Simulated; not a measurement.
# Which band structure is which?

SiS₂, GeS₂ and SnS₂ in single layers of one structure, each from a PBE calculation by the program. They differ in one element alone, Si, Ge and Sn, which stand in one column of the periodic table. Each panel has its zero at its own valence-band top.

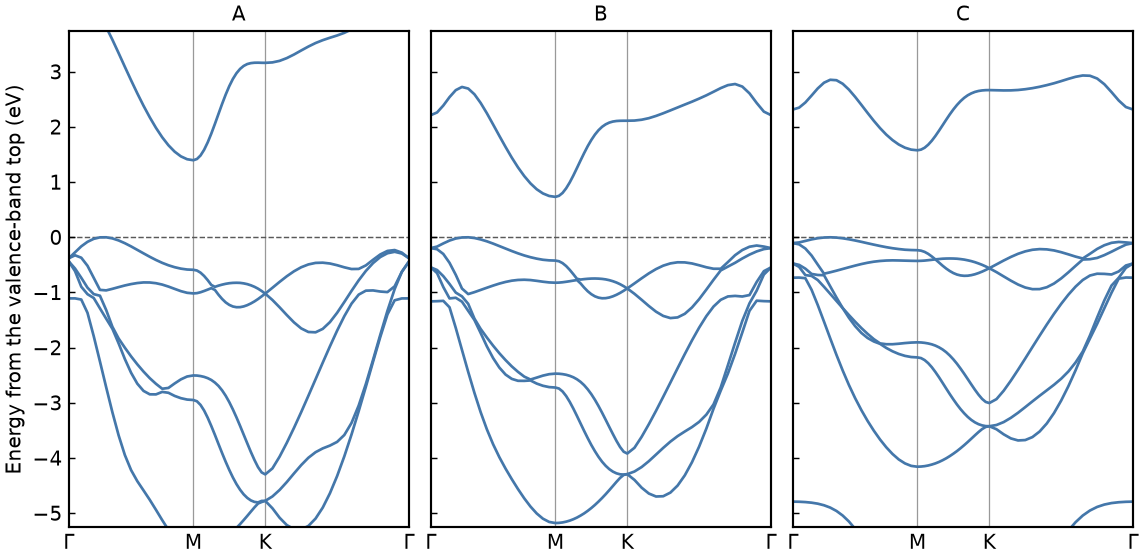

**Which panel shows which compound? In these runs the gaps are 1.40 eV for SiS₂, 0.73 eV for GeS₂ and 1.58 eV for SnS₂.**

A is SiS₂, B is GeS₂ and C is SnS₂.

| compound | a (Å) | gap on the path (eV) | kind | valence top | conduction bottom |
| --- | --- | --- | --- | --- | --- |
| SiS₂ | 3.30 | 1.40 | indirect | between Γ and M (about 30 % of the way from Γ) | M |
| GeS₂ | 3.45 | 0.73 | indirect | between Γ and M (about 30 % of the way from Γ) | M |
| SnS₂ | 3.70 | 1.58 | indirect | between Γ and M (about 30 % of the way from Γ) | M |

All three gaps are indirect on this path. Spin–orbit coupling is left out, which matters most for the heaviest of them.

What the underlying runs cost (SCF and bands, PBE, 3 atoms, cutoff 420 eV), on shared hosts:

| formula | k-mesh | hardware | wall time |
| --- | --- | --- | --- |
| SiS2 | 9×9×1 | 4 threads of Intel Xeon Platinum 8559C (Emerald Rapids) | 1 s |
| GeS2 | 9×9×1 | 4 threads of Intel Xeon Platinum 8488C (Sapphire Rapids) | 1.5 s |
| SnS2 | 8×8×1 | 4 threads of Intel Xeon 6975P-C (Granite Rapids) | 1.7 s |
